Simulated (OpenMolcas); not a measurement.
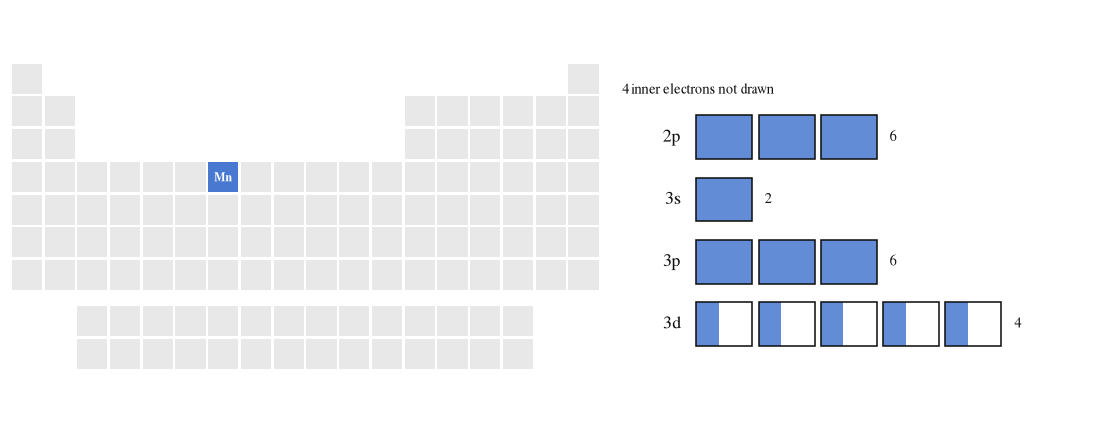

Left, the place of manganese in the periodic table; right, the outer shells of the leading configuration of the lowest level: a box for each of the 2l + 1 orbitals, shaded by the share of the shell that is filled, with the electron count at the right.

## Run report: Mn³⁺, multiconfigurational calculation (part 1 of 2)

System: Mn³⁺, among 6 point charges of −1.5 e at 1.7 Å, trigonal antiprism (D3d), axial distortion 0.91, whose field is part of the energies.
Method: state-averaged CASSCF, active space 4 electrons in the shell 3d, basis ANO-RCC-VTZP, DKH2 scalar Hamiltonian, spin-orbit coupling by RASSI with atomic mean-field integrals (OpenMolcas).

**The input**
```
&GATEWAY
Coord
1

Mn 0.0 0.0 0.0
Basis=ANO-RCC-VTZP
Group=XYZ
NoMove
AngMom=0.0 0.0 0.0
AMFI
XField
3 Angstrom 0
0.000000 1.298633 1.097065 -1.500000
1.124649 -0.649317 1.097065 -1.500000
1.124649 0.649317 -1.097065 -1.500000
&SEWARD
&RASSCF
FileOrb=start.orb
Symmetry=1
Spin=5
nActEl=4 0 0
Inactive=3 6
Ras2=5 0
CIRoot=5 5 1
SDav=5
CIMx=300
Iter=120 100
PrWF=0.3
OrbListing=Nothing
MaxOrb=0
>>> COPY $Project.JobIph JOB001
&RASSCF
FileOrb=start.orb
Symmetry=1
Spin=3
nActEl=4 0 0
Inactive=3 6
Ras2=5 0
CIRoot=45 45 1
SDav=45
CIMx=300
Iter=120 100
PrWF=0.3
OrbListing=Nothing
MaxOrb=0
>>> COPY $Project.JobIph JOB002
&RASSCF
FileOrb=start.orb
Symmetry=1
Spin=1
nActEl=4 0 0
Inactive=3 6
Ras2=5 0
CIRoot=50 50 1
SDav=50
CIMx=300
Iter=120 100
PrWF=0.3
OrbListing=Nothing
MaxOrb=0
>>> COPY $Project.JobIph JOB003
&RASSI
NrOfJobIphs=3 5 45 50
1 2 3 4 5
1 2 3 4 5 6 7 8 9 10 11 12 13 14 15 16 17 18 19 20 21 22 23 24 25 26 27
28 29 30 31 32 33 34 35 36 37 38 39 40 41 42 43 44 45
1 2 3 4 5 6 7 8 9 10 11 12 13 14 15 16 17 18 19 20 21 22 23 24 25 26 27
28 29 30 31 32 33 34 35 36 37 38 39 40 41 42 43 44 45 46 47 48 49 50
IphNames
JOB001
JOB002
JOB003
EJob
SpinOrbit
DIPRint=1.0
SOCoupling=1000.0
Subsets=2
Property=9
'ANGMOM' 1 'ANGMOM' 2 'ANGMOM' 3 'MLTPL  1' 1 'MLTPL  1' 2 'MLTPL  1' 3
'AMFI' 1 'AMFI' 2 'AMFI' 3
SOProperty=3
'ANGMOM' 1 'ANGMOM' 2 'ANGMOM' 3
```

The file start.orb holds starting orbitals from an earlier step. A driver script formed the levels outside the program, from RASSI's spin-orbit matrix and the active-space energies, averaged over the components of each term or state.

Run as:
```bash
OMP_NUM_THREADS=1 MOLCAS_MEM=1689 MOLCAS_PROJECT=a pymolcas a.inp > a.log  # once for each step of the input, in one work folder
```

**Output (extracts)**
```
--- SEWARD ---
Basis set label: MN.ANO-RCC...6S5P3D2F1G.

      Electronic valence basis set:
      ------------------
      Associated Effective Charge  25.000000 au
      Associated Actual Charge     25.000000 au
      Nuclear Model: Point charge

      Shell  nPrim  nBasis  Cartesian Spherical Contaminant
         s      21       6        X
         p      15       5        X
         d      10       3                 X
         f       6       2                 X
         g       4       1                 X
                  Relativistic Douglas-Kroll-Hess integrals:
                    - DKH order of Hamiltonian: 2
                    - DKH order of Properties : 0
                  Atomic mean-field integrals
--- RASSCF ---
Wave function specifications:
      -----------------------------

      Number of closed shell electrons          18
      Number of electrons in active shells       4
      Max number of holes in RAS1 space          0
      Max nr of electrons in RAS3 space          0
      Number of inactive orbitals                9
      Number of active orbitals                  5
      Number of secondary orbitals              45
      Spin quantum number                      2.0
      State symmetry                             1
Orbital specifications:
      -----------------------

      Symmetry species                           1   2
                                                ag  au
      Frozen orbitals                            0   0
      Inactive orbitals                          3   6
      Active orbitals                            5   0
      RAS1 orbitals                              0   0
      RAS2 orbitals                              5   0
      RAS3 orbitals                              0   0
      Secondary orbitals                        22  23
      Deleted orbitals                           0   0
      Number of basis functions                 30  29
      Number of CSFs                             5
      Number of root(s) required                 5
      Iter CI   SX   CI       RASSCF       Energy    max ROT     max BLB   max BLB  Level Ln srch  Step   QN
          iter iter root      energy       change     param      element    value   shift minimum  type update
 Nr of preliminary CI iterations:   1
      Total energies have been shifted. Add                -1000.00 au
        1   1   13    0  -163.64586823    0.00E+00   1.69E-01*   6  12 2 -3.50E-01*  0.21   0.00    SX    NO
        2   1   13    0  -163.80130015   -1.55E-01*  2.80E-02    4  10 2  1.98E-01*  0.46   0.00    SX    NO
        3   1   13    0  -163.81924473   -1.79E-02* -1.48E-02    6  12 2 -5.56E-02*  0.37   0.00    SX    NO
        4   1   13    0  -163.82130969   -2.06E-03* -5.51E-03    4  10 2  2.50E-02*  0.40   0.00    SX    NO
        5   1   12    0  -163.82162507   -3.15E-04*  1.46E-03    6  12 2 -8.86E-03*  0.39   0.73    QN   YES
        6   1    9    0  -163.82167809   -5.30E-05*  3.49E-04    6  11 1  2.35E-04*  0.39   1.01    QN   YES
        7   1    8    0  -163.82167833   -2.35E-07*  1.74E-04    6  11 1  8.66E-05   0.39   1.50    LS   YES
        8   1    6    0  -163.82167835   -2.93E-08*  2.58E-05    3  12 2 -3.82E-05   0.39   1.00    QN   YES
        9   1    6    0  -163.82167836   -3.56E-09   5.77E-06    6  12 2 -6.17E-06   0.39   1.12    QN   YES
      Convergence after  9 iterations
       10   1    6    0  -163.82167836   -1.17E-10   5.77E-06    4  10 2 -2.28E-06   0.39   1.12    QN   YES
      Natural orbitals and occupation numbers for root  1
      sym 1:   1.000000  -0.000000   1.000000   1.000000   1.000000
      Natural orbitals and occupation numbers for root  2
      sym 1:   1.000000   1.000000   1.000000  -0.000000   1.000000
      Natural orbitals and occupation numbers for root  3
      sym 1:   1.000000   1.000000  -0.000000   1.000000   1.000000
::    RASSCF root number  1 Total energy:  -1163.83909413
::    RASSCF root number  2 Total energy:  -1163.83909410
::    RASSCF root number  3 Total energy:  -1163.82184499
::    RASSCF root number  4 Total energy:  -1163.80417929
::    RASSCF root number  5 Total energy:  -1163.80417928
--- RASSCF ---
Wave function specifications:
      -----------------------------

      Number of closed shell electrons          18
      Number of electrons in active shells       4
      Max number of holes in RAS1 space          0
      Max nr of electrons in RAS3 space          0
      Number of inactive orbitals                9
      Number of active orbitals                  5
      Number of secondary orbitals              45
      Spin quantum number                      1.0
      State symmetry                             1
Orbital specifications:
      -----------------------

      Symmetry species                           1   2
                                                ag  au
      Frozen orbitals                            0   0
      Inactive orbitals                          3   6
      Active orbitals                            5   0
      RAS1 orbitals                              0   0
      RAS2 orbitals                              5   0
      RAS3 orbitals                              0   0
      Secondary orbitals                        22  23
      Deleted orbitals                           0   0
      Number of basis functions                 30  29
      Number of CSFs                            45
      Number of root(s) required                45
      Iter CI   SX   CI       RASSCF       Energy    max ROT     max BLB   max BLB  Level Ln srch  Step   QN
          iter iter root      energy       change     param      element    value   shift minimum  type update
 Nr of preliminary CI iterations:   1
      Total energies have been shifted. Add                -1000.00 au
        1   1   12    0  -163.65849957    0.00E+00   1.70E-02    6  14 1 -1.74E-02*  0.38   0.00    SX    NO
        2   1   12    0  -163.65966360   -1.16E-03*  1.62E-03    4  10 2 -1.59E-02*  0.36   0.00    SX    NO
        3   1   11    0  -163.65976244   -9.88E-05*  1.58E-03    6  12 2  2.34E-03*  0.37   0.00    SX    NO
        4   1   10    0  -163.65977457   -1.21E-05* -2.97E-04    6  12 2 -2.03E-03*  0.37   0.00    SX    NO
        5   1   10    0  -163.65977631   -1.74E-06* -1.56E-04    4  10 2  5.44E-04*  0.37   0.74    QN   YES
        6   1    8    0  -163.65977662   -3.14E-07*  8.08E-05    6   9 1  3.15E-05   0.37   1.06    QN   YES
        7   1    7    0  -163.65977663   -7.20E-09   3.43E-05    6  12 2 -1.52E-05   0.37   1.31    QN   YES
      Convergence after  7 iterations
        8   1    7    0  -163.65977663   -6.52E-10   3.43E-05    6  11 1  1.33E-06   0.37   1.31    QN   YES
      Natural orbitals and occupation numbers for root  1
      sym 1:   0.131004   0.055955   1.012524   1.817648   0.982870
      Natural orbitals and occupation numbers for root  2
      sym 1:   0.058334   0.128231   0.994234   1.817694   1.001507
      Natural orbitals and occupation numbers for root  3
      sym 1:   0.120528   0.120529   1.764123   0.997410   0.997410
::    RASSCF root number  1 Total energy:  -1163.74966686
::    RASSCF root number  2 Total energy:  -1163.74966685
::    RASSCF root number  3 Total energy:  -1163.74242122
::    RASSCF root number  4 Total energy:  -1163.72995316
::    RASSCF root number  5 Total energy:  -1163.72995315
::    RASSCF root number  6 Total energy:  -1163.72918491
::    RASSCF root number  7 Total energy:  -1163.72632218
::    RASSCF root number  8 Total energy:  -1163.72632218
::    RASSCF root number  9 Total energy:  -1163.72375674
::    RASSCF root number 10 Total energy:  -1163.72176156
::    RASSCF root number 11 Total energy:  -1163.72176155
::    RASSCF root number 12 Total energy:  -1163.71284150
::    RASSCF root number 13 Total energy:  -1163.70764625
::    RASSCF root number 14 Total energy:  -1163.70764623
::    RASSCF root number 15 Total energy:  -1163.70475975
::    RASSCF root number 16 Total energy:  -1163.70475974
::    RASSCF root number 17 Total energy:  -1163.70299572
::    RASSCF root number 18 Total energy:  -1163.69570850
::    RASSCF root number 19 Total energy:  -1163.69375413
::    RASSCF root number 20 Total energy:  -1163.69196104
::    RASSCF root number 21 Total energy:  -1163.69196103
::    RASSCF root number 22 Total energy:  -1163.68532096
::    RASSCF root number 23 Total energy:  -1163.68203153
::    RASSCF root number 24 Total energy:  -1163.68203153
::    RASSCF root number 25 Total energy:  -1163.67499160
::    RASSCF root number 26 Total energy:  -1163.67152845
::    RASSCF root number 27 Total energy:  -1163.67122008
::    RASSCF root number 28 Total energy:  -1163.67122008
::    RASSCF root number 29 Total energy:  -1163.66688962
::    RASSCF root number 30 Total energy:  -1163.66688962
--- RASSCF ---
Wave function specifications:
      -----------------------------

      Number of closed shell electrons          18
      Number of electrons in active shells       4
      Max number of holes in RAS1 space          0
      Max nr of electrons in RAS3 space          0
      Number of inactive orbitals                9
      Number of active orbitals                  5
      Number of secondary orbitals              45
      Spin quantum number                      0.0
      State symmetry                             1
Orbital specifications:
      -----------------------

      Symmetry species                           1   2
                                                ag  au
      Frozen orbitals                            0   0
      Inactive orbitals                          3   6
      Active orbitals                            5   0
      RAS1 orbitals                              0   0
      RAS2 orbitals                              5   0
      RAS3 orbitals                              0   0
      Secondary orbitals                        22  23
      Deleted orbitals                           0   0
      Number of basis functions                 30  29
      Number of CSFs                            50
      Number of root(s) required                50
      Iter CI   SX   CI       RASSCF       Energy    max ROT     max BLB   max BLB  Level Ln srch  Step   QN
          iter iter root      energy       change     param      element    value   shift minimum  type update
 Nr of preliminary CI iterations:   1
      Total energies have been shifted. Add                -1000.00 au
        1   1   11    0  -163.57947910    0.00E+00   7.23E-03    5  13 1 -7.44E-03*  0.37   0.00    SX    NO
        2   1   12    0  -163.57978727   -3.08E-04*  1.32E-03    4  10 2 -8.21E-03*  0.36   0.00    SX    NO
        3   1   11    0  -163.57981533   -2.81E-05* -9.86E-04    6  12 2  1.31E-03*  0.36   0.00    SX    NO
        4   1   10    0  -163.57981909   -3.75E-06*  3.00E-04    4  10 2 -1.11E-03*  0.36   0.00    SX    NO
        5   1    9    0  -163.57981968   -5.97E-07*  1.69E-04    4  10 2  3.10E-04*  0.36   0.76    QN   YES
        6   1    7    0  -163.57981980   -1.17E-07*  1.22E-04    6   9 1  2.70E-05   0.36   1.15    QN   YES
        7   1    7    0  -163.57981981   -7.83E-09   4.72E-05    6  12 2 -9.56E-06   0.36   1.28    QN   YES
      Convergence after  7 iterations
        8   1    7    0  -163.57981981   -7.15E-10   4.72E-05    6  15 2  1.53E-06   0.36   1.28    QN   YES
      Natural orbitals and occupation numbers for root  1
      sym 1:   0.105014   1.578068   0.633838   0.105014   1.578066
      Natural orbitals and occupation numbers for root  2
      sym 1:   0.112080   0.130307   1.686317   0.709057   1.362240
      Natural orbitals and occupation numbers for root  3
      sym 1:   0.076609   0.145018   1.792197   1.093951   0.892225
::    RASSCF root number  1 Total energy:  -1163.69510624
::    RASSCF root number  2 Total energy:  -1163.69304377
::    RASSCF root number  3 Total energy:  -1163.69304376
::    RASSCF root number  4 Total energy:  -1163.69177613
::    RASSCF root number  5 Total energy:  -1163.69177612
::    RASSCF root number  6 Total energy:  -1163.67742208
::    RASSCF root number  7 Total energy:  -1163.67652526
::    RASSCF root number  8 Total energy:  -1163.67652526
::    RASSCF root number  9 Total energy:  -1163.67606015
::    RASSCF root number 10 Total energy:  -1163.67284932
::    RASSCF root number 11 Total energy:  -1163.67205945
::    RASSCF root number 12 Total energy:  -1163.66653704
::    RASSCF root number 13 Total energy:  -1163.66653702
::    RASSCF root number 14 Total energy:  -1163.65560109
::    RASSCF root number 15 Total energy:  -1163.65122314
::    RASSCF root number 16 Total energy:  -1163.65122313
::    RASSCF root number 17 Total energy:  -1163.64600127
::    RASSCF root number 18 Total energy:  -1163.64600127
::    RASSCF root number 19 Total energy:  -1163.63546391
::    RASSCF root number 20 Total energy:  -1163.63275518
::    RASSCF root number 21 Total energy:  -1163.63275516
::    RASSCF root number 22 Total energy:  -1163.62748791
::    RASSCF root number 23 Total energy:  -1163.62593204
::    RASSCF root number 24 Total energy:  -1163.62593203
::    RASSCF root number 25 Total energy:  -1163.60966735
::    RASSCF root number 26 Total energy:  -1163.60966733
::    RASSCF root number 27 Total energy:  -1163.60155742
::    RASSCF root number 28 Total energy:  -1163.59654923
::    RASSCF root number 29 Total energy:  -1163.59057063
::    RASSCF root number 30 Total energy:  -1163.58594552
```

(Continued in part 2.) Outcome of the run: converged.

Run time: the OpenMolcas run behind this needed 24 s (wall time) on one thread of Arm Neoverse V1. The host was shared, so the time is rough.
